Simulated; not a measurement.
# F_i in CsAlF₄ by LDA and PBEsol

An F interstitial, placed in a void with 9 neighbours (F_i) in CsAlF₄ (P6̄2m), in a supercell of 72 atoms, run with LDA and with PBEsol, both on PBEsol geometries. Chemical potentials are those of the pure elements in each functional. For F this is the F-rich limit, where the defect costs the least; other conditions shift all charge states alike. Each panel has its own valence edge at zero. The table lists the levels that lie inside the gap in both.

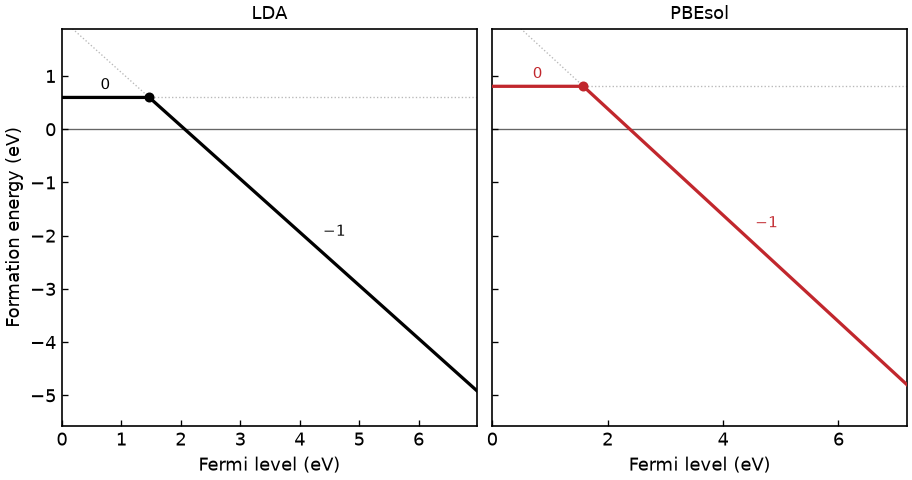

| level above the valence edge (eV) | LDA | PBEsol |
| --- | --- | --- |
| ε(0/−1) | 1.47 | 1.58 |
| gap | 6.98 | 7.19 |

The gap opens from 6.98 eV in LDA to 7.19 eV in PBEsol. Through the gap the lowest state goes 0 → −1 in both. ε(0/−1) moves up by 0.11 eV, counted from each one's valence edge. Under these conditions the neutral defect costs 0.60 eV in LDA and 0.81 eV in PBEsol. Charge states from +1 to −1 were run. Charges whose carriers would sit in a band of the host aren't drawn. Only this site was run; in some charge states another one may be lower. Where a line runs below zero the crystal would take up the defect until the Fermi level has moved. Dotted lines continue the other charge states. Whether CsAlF₄ takes this structure at room conditions isn't tested here.

Values given without a source come from calculations.

Wall times in the study that this comes from, which may hold more runs than are used here, all on 4 threads of Arm Neoverse V2, shared host:

| run | level | formula | atoms | charge | k-mesh | cutoff | runs | wall time |
| --- | --- | --- | --- | --- | --- | --- | --- | --- |
| cell relaxation | PBEsol | CsAlF4 | 18 | 0 | 4×4×8 | 420 eV | 1 | 53 s |
| DFPT phonons | PBEsol | CsAlF4 | 18 | 0 | 3×3×7 | 420 eV | 1 | 7.3 min |
| relaxation of atoms | PBEsol | Cs12Al12F49 | 73 | -1 to +1 | 1×1×1 | 420 eV | 2 | 95 s to 5.4 min each |
| relaxation of atoms | PBEsol, spin-polarised | Cs12Al12F49 | 73 | 0 | 1×1×1 | 420 eV | 1 | 9.4 min |
| relaxation of atoms | PBEsol | CsAlF4 | 18 | 0 | 1×1×4 | 420 eV | 1 | 4.9 s |
| SCF, from a saved state | PBEsol | Cs12Al12F49 | 73 | -1 to +1 | 1×1×1 | 420 eV | 2 | 16 to 21 s each |
| SCF and fields at the nuclei, from a saved state | PBEsol, spin-polarised | Cs12Al12F49 | 73 | 0 | 1×1×1 | 420 eV | 1 | 40 s |
| SCF and bands | PBEsol | CsAlF4 | 18 | 0 | 1×1×4 | 420 eV | 1 | 2.5 min |
| place-levels (post-processing) | PBEsol | Cs12Al12F49 | 73 | 0 | – | – | 1 | 0.16 s |
| SCF | LDA | Cs12Al12F49 | 73 | -1 to +1 | 1×1×1 | 420 eV | 2 | 26 to 57 s each |
| SCF | LDA, spin-polarised | Cs12Al12F49 | 73 | 0 | 1×1×1 | 420 eV | 1 | 72 s |
| SCF and bands | LDA | CsAlF4 | 18 | 0 | 1×1×4 | 420 eV | 1 | 2.5 min |
| place-levels (post-processing) | LDA | Cs12Al12F49 | 73 | 0 | – | – | 1 | 0.16 s |

Each time is that of one step. Some steps read the files of earlier runs, which need not all be listed here.
